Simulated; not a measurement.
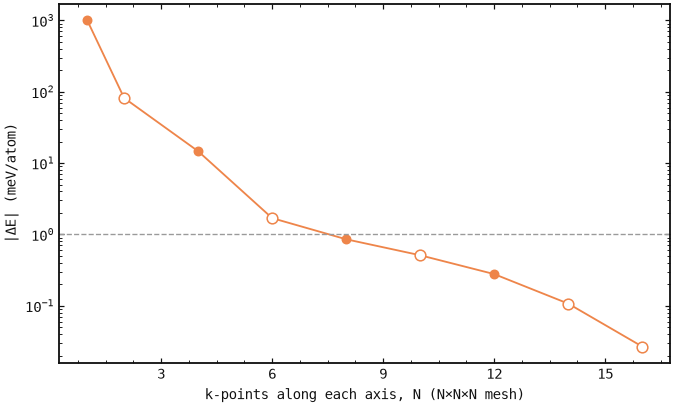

One cell, run at 10 values of the k-point mesh.
The run: RbBr3 (I4/mmm, 4 atoms in the cell), by the program, DFT PBE, scalar-relativistic, plane waves, PAW; cutoff 420 eV, Gaussian smearing of 0.1 eV.
ΔE is the free energy less its value at the densest setting, 18×18×18.
Dashed lines or grey bands mark the tolerance: 1 meV/atom.
On logarithmic panels, open markers lie below the reference value and filled ones above.

> From which setting is the free energy converged to 1 meV/atom?

The free energy is within 1 meV/atom of the densest setting's value from 8×8×8 on. It is off by 1000 meV/atom at 1×1×1, 15 meV/atom at 4×4×4 and 1.7 meV/atom at 6×6×6 (on both sides of it). The system is metallic at this level.

Time and hardware: 10 timed runs behind this (PBE single point; inputs of 4 atoms) took 0.52 to 20 s of wall time each (median 3.5 s), on 2 threads (processor not recorded). The program was a development build.
